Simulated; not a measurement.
# Formation energy of Sb_Al in AlP

Sb on an Al site (Sb_Al) in AlP (F4̄3m), in a supercell of 54 atoms. The energies are r²SCAN results of an electronic-structure code. Formation energies are given with chemical potentials of the pure elements. For Al that is the Al-rich limit. Other conditions shift all charge states alike, by an amount that depends on the compounds of Sb too. The solid line is the lowest formation energy, dotted lines continue each charge state, and the slope is the charge.

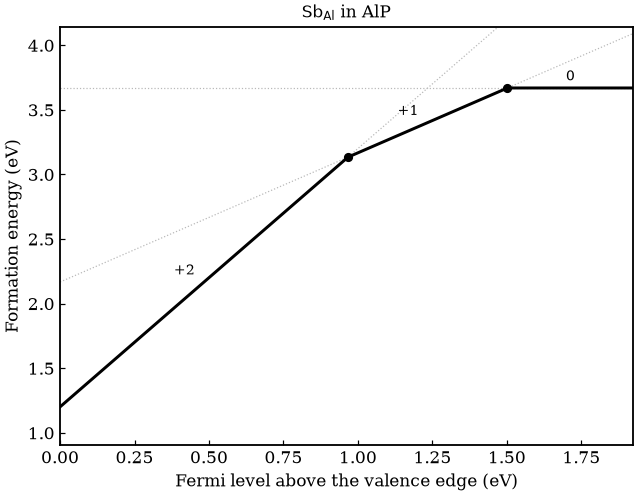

From the valence edge to the conduction edge the lowest charge state goes +2 → +1 → 0. The transition levels are ε(+2/+1) = 0.97 eV and ε(+1/0) = 1.50 eV above the valence edge.

Charge states from +2 to −1 were run. In charge state −1 carriers would sit in a band of the host, so it is left out. The corrections for finite cell size reach 1.15 eV. The gap is 1.92 eV in r²SCAN, as a rule still less than the measured one. The chemical potential of Sb is that of the pure element; where a compound with the host's elements holds it more firmly, the true limit is lower, which raises all these energies alike and leaves the levels alone.

Values given without a source come from calculations.

Measured cost of this study's runs, whether or not they are used above, all on 4 threads of Arm Neoverse V1, shared host:

| run | level | formula | atoms | charge | k-mesh | cutoff | runs | wall time |
| --- | --- | --- | --- | --- | --- | --- | --- | --- |
| relaxation of atoms | r2SCAN, spin-polarised | Al26SbP27 | 54 | -1 | 2×2×2 | 500 eV | 1 | 39 min |
| relaxation of atoms | r2SCAN | Al26SbP27 | 54 | 0 | 2×2×2 | 500 eV | 1 | 6.6 min |
| relaxation of atoms | r2SCAN, spin-polarised | Al26SbP27 | 54 | +1 | 2×2×2 | 500 eV | 1 | 14 min |
| relaxation of atoms | r2SCAN | Al26SbP27 | 54 | +2 | 2×2×2 | 500 eV | 1 | 3.9 min |
| relaxation of atoms | r2SCAN, spin-polarised | Al26SbP27 | 54 | 0 | 2×2×2 | 500 eV | 1 | 16 min |
| relaxation of atoms | r2SCAN | AlP | 2 | 0 | 6×6×6 | 500 eV | 1 | 1.8 s |
| SCF and fields at the nuclei, from a saved state | r2SCAN, spin-polarised | Al26SbP27 | 54 | -1 | 2×2×2 | 500 eV | 1 | 1.7 min |
| SCF, from a saved state | r2SCAN | Al26SbP27 | 54 | 0 | 2×2×2 | 500 eV | 4 | 53 to 87 s each |
| SCF and fields at the nuclei, from a saved state | r2SCAN, spin-polarised | Al26SbP27 | 54 | +1 | 2×2×2 | 500 eV | 1 | 1.7 min |
| SCF, from a saved state | r2SCAN | Al26SbP27 | 54 | +2 | 2×2×2 | 500 eV | 1 | 45 s |
| SCF and fields at the nuclei, from a saved state | r2SCAN, spin-polarised | Al26SbP27 | 54 | 0 | 2×2×2 | 500 eV | 1 | 1.9 min |
| SCF and bands | r2SCAN | AlP | 2 | 0 | 6×6×6 | 500 eV | 1 | 2.8 s |
| place-levels (post-processing) | r2SCAN | Al26SbP27 | 54 | 0 | – | – | 1 | 0.5 s |

Each time is that of one step. Some steps read the files of earlier runs, which need not all be listed here.
